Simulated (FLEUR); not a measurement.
BeS

```xyz
8
Lattice="4.8500 0.0000 0.0000 0.0000 0.0000 -4.8500 0.0000 4.8500 0.0000" Properties=species:S:1:pos:R:3 pbc="T T T"
S     3.6375    1.2125   -3.6375
S     1.2125    3.6375   -3.6375
S     1.2125    1.2125   -1.2125
S     3.6375    3.6375   -1.2125
Be    2.4250    0.0000   -2.4250
Be    0.0000    2.4250   -2.4250
Be    0.0000    0.0000    0.0000
Be    2.4250    2.4250    0.0000
```

Space group F-43m; spin-polarised.

Theory: FLEUR Kohn-Sham DFT of a periodic cell, revPBE, all-electron in FLEUR.

Q: What can the converged electron density tell about the bonding?

A: Be–S (2.10 Å): ρ at the midpoint is about 0.68 e/Å³.

Q: Does the calculation give a band gap?

A: It is gapped, with a Kohn–Sham gap of 3.3 eV on the k-point mesh, an upper bound to the gap of this method.

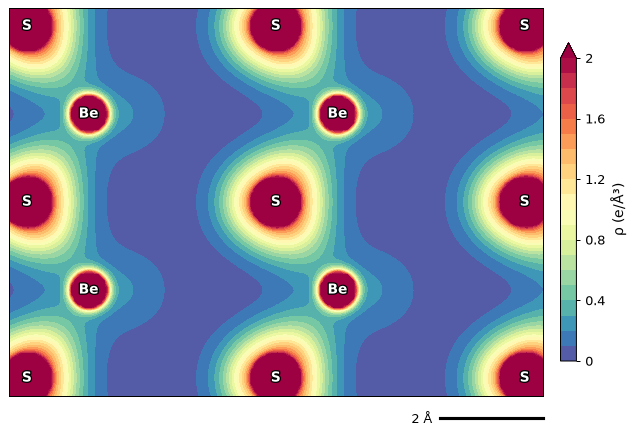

Computed electron density on the (101) plane of the conventional cell. 

Time and hardware: the revPBE single point behind this (2 atoms in its input) took 50 s on one thread of Arm Neoverse V1. The command was `inpgen -f crystal.txt -profile fastHighL; fleur_MPI`. The host was shared with other jobs, which can slow a run.
